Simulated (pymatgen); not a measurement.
# Powder pattern of B₆P

B₆P, trigonal, space group R3̄m (No. 166), with a = 5.979 Å and c = 11.828 Å (computed by DFT). What is shown is a simulation from the crystal structure: Mo Kα radiation (0.7107 Å), from 2° to 30°, kinematic theory, the atoms at rest. Lines under 0.5 % of the strongest are left out.

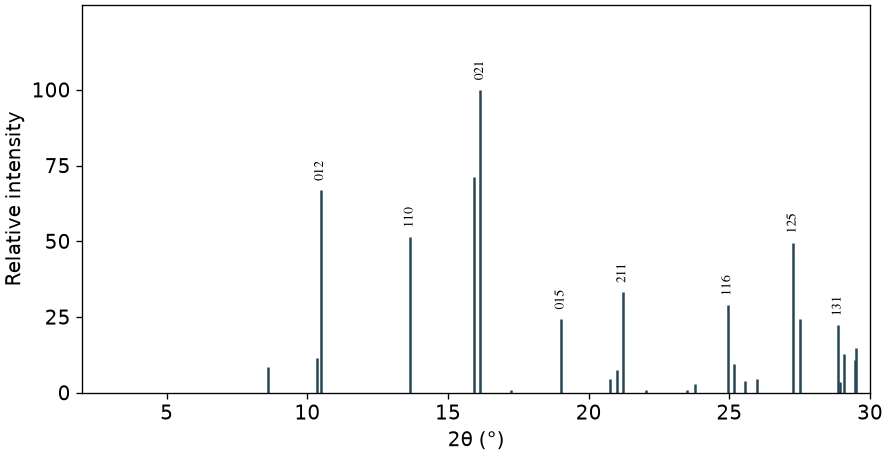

The highest line, (021), stands at 2θ = 16.15° (d = 2.529 Å). The next strongest, (104) at 15.91°, reaches 71 % of it. The lines (003) and (006) are orders of reflection by the same planes, stacked along the long c axis. The first line, (101) at 8.59°, comes from the widest-spaced planes that reflect noticeably, 4.744 Å apart.

Measured cost: 1.4 s on 1 thread of Arm Neoverse V1, shared host (pymatgen, X-ray powder pattern, B6P).
